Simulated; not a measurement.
**SiNHO (singlet): one geometry, many settings at a displaced geometry (v2)**

Aim: run SiNHO (singlet) at one geometry under a spread of methods and options, and see what each costs and gives.

The runs use an electronic-structure code, Gaussian basis; the settings change from run to run.

12 further runs of the same task are left out: 6 that didn't finish, 6 set aside as unsound or not needed.

### 1 What is computed

The geometry is a PBE0/def2-TZVP stationary point (not a proven minimum) with its atoms shifted at random (size 0.100 Å).

4 atoms, charge 0, spin multiplicity 1.

Atoms are counted from 1 here; the program's logs count them from 0.

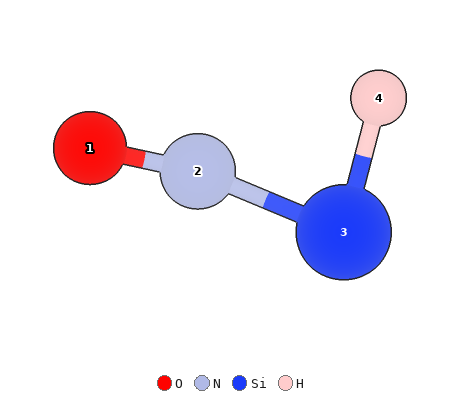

The structure; oxygen red, nitrogen light blue, silicon blue, hydrogen pink; atoms are numbered from 1 in the order of the file.

### 2 BCCD on RHF/cc-pVDZ

The input, in.yaml:

```yaml
crystal:
  periodic: [false, false, false]
  atoms:
    - {symbol: O, position_ang: [0.081103, 0.010059, 1.656356]}
    - {symbol: N, position_ang: [-0.083771, 0.088335, 0.501985]}
    - {symbol: Si, position_ang: [-0.007150, -0.098669, -1.153879]}
    - {symbol: H, position_ang: [0.075958, 1.362122, -1.115722]}
basis:
  gaussian: {orbitals: cc-pVDZ}
magnetization: {spin_polarized: false}
correlation: {method: bccd, electrons: outside_noble_gas, diis_vectors: 12}
accuracy: high
output: {forces: true}
```

Started as:

```
$ dft run in.yaml --threads 1 --pin off --events-out ev --progress --plain --max-ram 2393MiB
```

What it wrote:

```text
Functional definition: HF
  name "HF"
  cite "Fock, Z. Phys. 61, 126 (1930) doi:10.1007/BF01340294"
  parent pbe
  exchange = exact_x
  correlation = 0
1068 factors; integrals over basis functions are off by at most 3.6e-9 eV
mean field evaluation 1: about -11391.0299 eV, gradient 2.3e1 eV
mean field evaluation 2: about -11391.0419 eV, gradient 2.3e1 eV
mean field evaluation 4: about -11392.7573 eV, gradient 4.1e0 eV
mean field evaluation 8: about -11393.0149 eV, gradient 4.2e-1 eV
mean field evaluation 16: about -11393.0167 eV, gradient 2.3e-8 eV
mean field evaluation 32: about -11392.7185 eV, gradient 7.2e0 eV
mean field evaluation 64: about -11390.0454 eV, gradient 3.0e-2 eV
mean field -11393.01665867 eV, -418.6856397422 hartree, gradient 2.4e-8 eV, S^2 0.000000; 3 other end points of the search recorded, 0 dependent functions left out; unrestricted orbitals would lower it
determinant -11393.01665867 eV, -418.6856397422 hartree, with singles and doubles -11405.66821241 eV, -419.1505757665 hartree
determinant -11390.04537452 eV, -418.5764470636 hartree, with singles and doubles -11401.94666997 eV, -419.0138116043 hartree
7 core orbitals not correlated: weight in the atoms' cores, before any rotation towards them, 1.000 or more for the frozen orbitals, at most 0.000 for the correlated occupied ones
reference -11393.01665867 eV, -418.6856397422 hartree; 8, 8 occupied and 36, 36 virtual orbitals, 1068 factors
second order -11.99638963 eV of doubles, -0.00000000 eV of singles
cycle   1  -12.52661666 eV  change    1.2e-1 eV  update   4.4e-2
cycle   2  -12.58579497 eV  change   -5.9e-2 eV  update   1.7e-2
cycle   3  -12.59160196 eV  change   -5.8e-3 eV  update   1.0e-2
cycle   4  -12.57725064 eV  change    1.4e-2 eV  update   6.0e-3
cycle   5  -12.57012641 eV  change    7.1e-3 eV  update   4.1e-3
cycle   6  -12.56778595 eV  change    2.3e-3 eV  update   2.5e-3
cycle   7  -12.56591133 eV  change    1.9e-3 eV  update   1.1e-3
cycle   8  -12.56514277 eV  change    7.7e-4 eV  update   5.6e-4
cycle   9  -12.56531189 eV  change   -1.7e-4 eV  update   4.2e-4
cycle  10  -12.56526895 eV  change    4.3e-5 eV  update   3.2e-4
cycle  11  -12.56533096 eV  change   -6.2e-5 eV  update   1.9e-4
cycle  12  -12.56540702 eV  change   -7.6e-5 eV  update   8.2e-5
cycle  13  -12.56542041 eV  change   -1.3e-5 eV  update   2.6e-5
cycle  14  -12.56541492 eV  change    5.5e-6 eV  update   9.6e-6
cycle  15  -12.56541219 eV  change    2.7e-6 eV  update   3.7e-6
cycle  16  -12.56541129 eV  change    9.0e-7 eV  update   1.7e-6
cycle  17  -12.56541019 eV  change    1.1e-6 eV  update   6.5e-7
cycle  18  -12.56541065 eV  change   -4.5e-7 eV  update   3.2e-7
cycle  19  -12.56541050 eV  change    1.4e-7 eV  update   1.4e-7
cycle  20  -12.56541049 eV  change    1.6e-8 eV  update   7.5e-8
cycle  21  -12.56540980 eV  change    6.9e-7 eV  update   2.1e-7
cycle  22  -12.56540989 eV  change   -8.9e-8 eV  update   7.8e-8
cycle  23  -12.56540981 eV  change    8.0e-8 eV  update   4.9e-8
cycle  24  -12.56540978 eV  change    2.8e-8 eV  update   2.0e-8
cycle  25  -12.56540977 eV  change    1.3e-8 eV  update   9.4e-9
cycle  26  -12.56540977 eV  change    3.3e-9 eV  update   4.2e-9
cycle  27  -12.56540976 eV  change    3.1e-9 eV  update   1.5e-9
cycle  28  -12.56540976 eV  change  -2.9e-10 eV  update  6.2e-10
WARN: the results are in doubt because among natural orbitals full CI differs from the method by -0.095 eV
the calculation of the forces begins
Total energy: -11405.58206844 eV, -419.1474100338 hartree
Atom 0 at     0.081103     0.010059     1.656356 Å, force    -0.243408     0.096857     1.166739 eV/Å
Atom 1 at    -0.083771     0.088335     0.501985 Å, force     0.445475    -0.286363     0.359095 eV/Å
Atom 2 at    -0.007150    -0.098669    -1.153879 Å, force    -0.248247    -0.939262    -1.284234 eV/Å
Atom 3 at     0.075958     1.362122    -1.115722 Å, force     0.046179     1.128768    -0.241599 eV/Å
Dipole moment:     0.041019     0.040987    -0.139886 e Å
In doubt: among natural orbitals full CI differs from the method by -0.095 eV
```

Wall time 7.5 s (1 thread of Arm Neoverse V2, shared host).

From the report: correlation -12.5654 eV; largest double amplitude 0.12. Mind the lines of doubt at the end of the log.

### 3 CCSD(T) on UHF/cc-pVDZ

Changes to in.yaml since step 2:

```diff
@@ -9,5 +9,4 @@
   gaussian: {orbitals: cc-pVDZ}
-magnetization: {spin_polarized: false}
-correlation: {method: bccd, electrons: outside_noble_gas, diis_vectors: 12}
-accuracy: high
-output: {forces: true}
+magnetization: {spin_polarized: true, initial_magnetization: 0}
+correlation: {method: ccsd_t, electrons: outside_noble_gas}
+scf: {lower_state_search: light}
```

Launched as before.

What it wrote:

```text
Functional definition: HF
  name "HF"
  cite "Fock, Z. Phys. 61, 126 (1930) doi:10.1007/BF01340294"
  parent pbe
  exchange = exact_x
  correlation = 0
492 factors; integrals over basis functions are off by at most 1.3e-3 eV
mean field evaluation 1: about -11390.9729 eV, gradient 1.6e1 eV
mean field evaluation 2: about -11391.0581 eV, gradient 1.6e1 eV
mean field evaluation 4: about -11392.7564 eV, gradient 2.9e0 eV
mean field evaluation 8: about -11393.0149 eV, gradient 2.6e-1 eV
mean field evaluation 16: about -11393.1010 eV, gradient 7.0e-1 eV
mean field evaluation 32: about -11393.3079 eV, gradient 8.7e-6 eV
mean field evaluation 64: about -11390.9692 eV, gradient 1.6e1 eV
mean field evaluation 96: about -11393.3061 eV, gradient 1.1e-1 eV
mean field evaluation 128: about -11389.5181 eV, gradient 7.9e0 eV
mean field evaluation 160: about -11393.0511 eV, gradient 6.7e-1 eV
mean field evaluation 192: about -11393.3032 eV, gradient 2.5e-1 eV
mean field evaluation 224: about -11392.9998 eV, gradient 3.6e-1 eV
mean field evaluation 256: about -11392.9729 eV, gradient 2.6e-4 eV
mean field evaluation 288: about -11392.9729 eV, gradient 7.5e-3 eV
mean field evaluation 320: about -11390.0453 eV, gradient 1.1e-2 eV
mean field evaluation 352: about -11390.5874 eV, gradient 9.6e0 eV
mean field evaluation 384: about -11392.8949 eV, gradient 1.2e0 eV
mean field evaluation 416: about -11388.3091 eV, gradient 3.3e0 eV
mean field -11393.30787429 eV, -418.6963417188 hartree, gradient 8.7e-6 eV, S^2 0.890225; 11 other end points of the search recorded, 0 dependent functions left out
determinant -11393.30787429 eV, -418.6963417188 hartree, with singles and doubles -11405.45898208 eV, -419.1428866937 hartree
determinant -11392.97294100 eV, -418.6840331473 hartree, with singles and doubles -11404.55620096 eV, -419.1097100994 hartree
determinant -11393.01655025 eV, -418.6856357578 hartree, with singles and doubles -11405.66936903 eV, -419.1506182715 hartree
determinant -11390.04527334 eV, -418.5764433454 hartree, with singles and doubles -11401.94935829 eV, -419.0139103985 hartree
7 core orbitals not correlated: weight in the atoms' cores, before any rotation towards them, 1.000 or more for the frozen orbitals, at most 0.000 for the correlated occupied ones
reference -11393.30787429 eV, -418.6963417188 hartree; 8, 8 occupied and 36, 36 virtual orbitals, 492 factors
second order -11.18720936 eV of doubles, -0.00000000 eV of singles
cycle   1  -12.15695954 eV  change   -5.9e-3 eV  update   1.9e-2
cycle   2  -12.19118828 eV  change   -3.4e-2 eV  update   1.7e-2
cycle   3  -12.22956625 eV  change   -3.8e-2 eV  update   1.5e-2
cycle   4  -12.26458639 eV  change   -3.5e-2 eV  update   8.4e-3
cycle   5  -12.28892700 eV  change   -2.4e-2 eV  update   4.7e-3
cycle   6  -12.29562845 eV  change   -6.7e-3 eV  update   2.1e-3
cycle   7  -12.30000312 eV  change   -4.4e-3 eV  update   1.4e-3
cycle   8  -12.29926991 eV  change    7.3e-4 eV  update   7.1e-4
cycle   9  -12.29897947 eV  change    2.9e-4 eV  update   3.7e-4
cycle  10  -12.29909570 eV  change   -1.2e-4 eV  update   2.1e-4
cycle  11  -12.29905045 eV  change    4.5e-5 eV  update   1.1e-4
cycle  12  -12.29898796 eV  change    6.2e-5 eV  update   7.7e-5
cycle  13  -12.29891710 eV  change    7.1e-5 eV  update   5.6e-5
cycle  14  -12.29888418 eV  change    3.3e-5 eV  update   4.0e-5
cycle  15  -12.29894142 eV  change   -5.7e-5 eV  update   2.5e-5
cycle  16  -12.29896675 eV  change   -2.5e-5 eV  update   1.5e-5
cycle  17  -12.29896619 eV  change    5.6e-7 eV  update   7.6e-6
perturbative correction -0.65174318 eV, -0.0239511199 hartree
Total energy: -11406.25858366 eV, -419.1722715096 hartree
```

Run time: 7.5 s. Hardware: 1 thread of Arm Neoverse V2, shared host.

From the report: ⟨S²⟩ of the determinant 0.890 (pure singlet: 0.00); correlation -12.9507 eV; T1 0.102; largest double amplitude 0.09. The determinant is far from a pure spin state, so its energy mixes those of several spin states (harmless only where they are near-degenerate, as at dissociation).

### 4 NEVPT4(SD)(10,7)/6-31G

Changes to in.yaml since step 3:

```diff
@@ -8,5 +8,4 @@
 basis:
-  gaussian: {orbitals: cc-pVDZ}
-magnetization: {spin_polarized: true, initial_magnetization: 0}
-correlation: {method: ccsd_t, electrons: outside_noble_gas}
+  gaussian: {orbitals: 6-31G}
+correlation: {method: fic_nevpt4_sd, electrons: valence, active_space: {window: {electrons: 10, orbitals: 7}}}
 scf: {lower_state_search: light}
```

Launched as before.

What it wrote:

```text
Functional definition: HF
  name "HF"
  cite "Fock, Z. Phys. 61, 126 (1930) doi:10.1007/BF01340294"
  parent pbe
  exchange = exact_x
  correlation = 0
384 factors; integrals over basis functions are off by at most 1.9e-4 eV
mean field evaluation 1: about -11387.5584 eV, gradient 2.2e1 eV
mean field evaluation 2: about -11387.5780 eV, gradient 2.2e1 eV
mean field evaluation 4: about -11389.2316 eV, gradient 3.4e0 eV
mean field evaluation 8: about -11389.5001 eV, gradient 1.7e-1 eV
mean field evaluation 16: about -11382.7839 eV, gradient 1.3e1 eV
mean field -11389.49903848 eV, -418.5563695846 hartree, gradient 2.7e-6 eV, S^2 0.000000; 1 other end points of the search recorded, 0 dependent functions left out; unrestricted orbitals would lower it
reference -11389.49903848 eV, -418.5563695846 hartree; 15, 15 occupied and 18, 18 virtual orbitals, 384 factors
state -11392.21301029 eV, -418.6561062089 hartree
state -11392.21301029 eV, -418.6561062089 hartree; corrected -11398.42129456 eV, -418.8842564475 hartree
Total energy: -11398.42129456 eV, -418.8842564475 hartree
```

Wall time 1.3 s (1 thread of Arm Neoverse V2, shared host).

From the report: 441 determinants; active occupations 2.00, 1.98, 1.96, 1.90, 1.89, 0.14, 0.14.

### 5 BCCD(T) on UHF/6-31G*

Changes to in.yaml since step 4:

```diff
@@ -8,4 +8,5 @@
 basis:
-  gaussian: {orbitals: 6-31G}
-correlation: {method: fic_nevpt4_sd, electrons: valence, active_space: {window: {electrons: 10, orbitals: 7}}}
-scf: {lower_state_search: light}
+  gaussian: {orbitals: "6-31G*"}
+magnetization: {spin_polarized: true, initial_magnetization: 0}
+correlation: {method: bccd_t, electrons: outside_noble_gas}
+output: {forces: true}
```

Launched as before.

What it wrote:

```text
Functional definition: HF
  name "HF"
  cite "Fock, Z. Phys. 61, 126 (1930) doi:10.1007/BF01340294"
  parent pbe
  exchange = exact_x
  correlation = 0
462 factors; integrals over basis functions are off by at most 9.1e-4 eV
mean field evaluation 1: about -11390.1430 eV, gradient 1.6e1 eV
mean field evaluation 2: about -11390.1856 eV, gradient 1.6e1 eV
mean field evaluation 4: about -11392.0214 eV, gradient 2.8e0 eV
mean field evaluation 8: about -11392.2817 eV, gradient 5.1e-1 eV
mean field evaluation 16: about -11392.2857 eV, gradient 2.4e-6 eV
mean field evaluation 32: about -11392.5677 eV, gradient 1.5e-6 eV
mean field evaluation 64: about -11392.5531 eV, gradient 7.4e-1 eV
mean field evaluation 96: about -11392.5151 eV, gradient 6.7e-1 eV
mean field evaluation 128: about -11390.5770 eV, gradient 9.3e0 eV
mean field evaluation 160: about -11392.3262 eV, gradient 6.4e-1 eV
mean field evaluation 192: about -11392.3649 eV, gradient 1.5e0 eV
mean field evaluation 224: about -11390.6315 eV, gradient 2.9e0 eV
mean field evaluation 256: about -11392.2922 eV, gradient 8.8e-1 eV
mean field evaluation 288: about -11392.2332 eV, gradient 2.3e-2 eV
mean field evaluation 320: about -11389.3250 eV, gradient 1.4e-1 eV
mean field evaluation 352: about -11388.6486 eV, gradient 1.1e-1 eV
mean field evaluation 384: about -11389.4071 eV, gradient 5.5e0 eV
mean field evaluation 416: about -11392.4275 eV, gradient 8.2e-1 eV
mean field -11392.56770652 eV, -418.6691410548 hartree, gradient 5.7e-6 eV, S^2 0.870158; 12 other end points of the search recorded, 0 dependent functions left out
determinant -11392.56770652 eV, -418.6691410548 hartree, with singles and doubles -11404.26493972 eV, -419.0990064464 hartree
determinant -11392.23308961 eV, -418.6568441101 hartree, with singles and doubles -11403.33858168 eV, -419.0649634162 hartree
7 core orbitals not correlated: weight in the atoms' cores, before any rotation towards them, 1.000 or more for the frozen orbitals, at most 0.000 for the correlated occupied ones
reference -11392.56770652 eV, -418.6691410548 hartree; 8, 8 occupied and 36, 36 virtual orbitals, 462 factors
second order -10.79181375 eV of doubles, -0.00000000 eV of singles
cycle   1  -11.64935578 eV  change    4.8e-2 eV  update   6.4e-2
cycle   2  -11.75840247 eV  change   -1.1e-1 eV  update   2.5e-2
cycle   3  -11.75765299 eV  change    7.5e-4 eV  update   2.3e-2
cycle   4  -11.77188314 eV  change   -1.4e-2 eV  update   2.0e-2
cycle   5  -11.84370044 eV  change   -7.2e-2 eV  update   1.7e-2
cycle   6  -11.87825158 eV  change   -3.5e-2 eV  update   1.4e-2
cycle   7  -11.79465941 eV  change    8.4e-2 eV  update   1.1e-2
cycle   8  -11.84837151 eV  change   -5.4e-2 eV  update   6.0e-3
cycle   9  -11.82152740 eV  change    2.7e-2 eV  update   5.6e-3
cycle  10  -11.80015638 eV  change    2.1e-2 eV  update   2.7e-3
cycle  11  -11.80752687 eV  change   -7.4e-3 eV  update   1.8e-3
cycle  12  -11.81388309 eV  change   -6.4e-3 eV  update   1.2e-3
cycle  13  -11.81687696 eV  change   -3.0e-3 eV  update   6.1e-4
cycle  14  -11.81369885 eV  change    3.2e-3 eV  update   4.0e-4
cycle  15  -11.81413293 eV  change   -4.3e-4 eV  update   2.5e-4
cycle  16  -11.81530565 eV  change   -1.2e-3 eV  update   1.3e-4
cycle  17  -11.81477425 eV  change    5.3e-4 eV  update   9.1e-5
cycle  18  -11.81468586 eV  change    8.8e-5 eV  update   6.2e-5
cycle  19  -11.81475625 eV  change   -7.0e-5 eV  update   5.0e-5
cycle  20  -11.81478651 eV  change   -3.0e-5 eV  update   3.9e-5
cycle  21  -11.81476347 eV  change    2.3e-5 eV  update   2.6e-5
cycle  22  -11.81477122 eV  change   -7.7e-6 eV  update   1.7e-5
cycle  23  -11.81476501 eV  change    6.2e-6 eV  update   1.1e-5
cycle  24  -11.81475028 eV  change    1.5e-5 eV  update   8.0e-6
cycle  25  -11.81475665 eV  change   -6.4e-6 eV  update   5.7e-6
cycle  26  -11.81475294 eV  change    3.7e-6 eV  update   4.0e-6
cycle  27  -11.81475419 eV  change   -1.3e-6 eV  update   2.9e-6
cycle  28  -11.81475552 eV  change   -1.3e-6 eV  update   2.1e-6
cycle  29  -11.81475518 eV  change    3.4e-7 eV  update   1.3e-6
cycle  30  -11.81475641 eV  change   -1.2e-6 eV  update   9.3e-7
cycle  31  -11.81475668 eV  change   -2.7e-7 eV  update   7.4e-7
cycle  32  -11.81475711 eV  change   -4.3e-7 eV  update   6.2e-7
cycle  33  -11.81475767 eV  change   -5.6e-7 eV  update   5.0e-7
cycle  34  -11.81475776 eV  change   -9.1e-8 eV  update   3.7e-7
cycle  35  -11.81475777 eV  change   -9.1e-9 eV  update   2.9e-7
cycle  36  -11.81475806 eV  change   -2.9e-7 eV  update   2.3e-7
cycle  37  -11.81475787 eV  change    1.9e-7 eV  update   1.8e-7
cycle  38  -11.81475781 eV  change    6.5e-8 eV  update   1.5e-7
perturbative correction -0.72052551 eV, -0.0264788240 hartree
the calculation of the forces begins
Total energy: -11405.10298983 eV, -419.1298042199 hartree
Atom 0 at     0.081103     0.010059     1.656356 Å, force    -0.018416    -0.121262     2.860659 eV/Å
Atom 1 at    -0.083771     0.088335     0.501985 Å, force     0.261838    -0.062064    -1.958508 eV/Å
Atom 2 at    -0.007150    -0.098669    -1.153879 Å, force    -0.271435    -0.945675    -0.665807 eV/Å
Atom 3 at     0.075958     1.362122    -1.115722 Å, force     0.028013     1.129001    -0.236344 eV/Å
Dipole moment:     0.045926     0.064546    -0.154342 e Å
```

It took 16 s on 1 thread of Arm Neoverse V2, shared host.

From the report: ⟨S²⟩ of the determinant 0.870 (pure singlet: 0.00); correlation -12.5353 eV; largest double amplitude 0.12. The determinant is far from a pure spin state, so its energy mixes those of several spin states (harmless only where they are near-degenerate, as at dissociation).

(Part 1 of 2 ends here.)
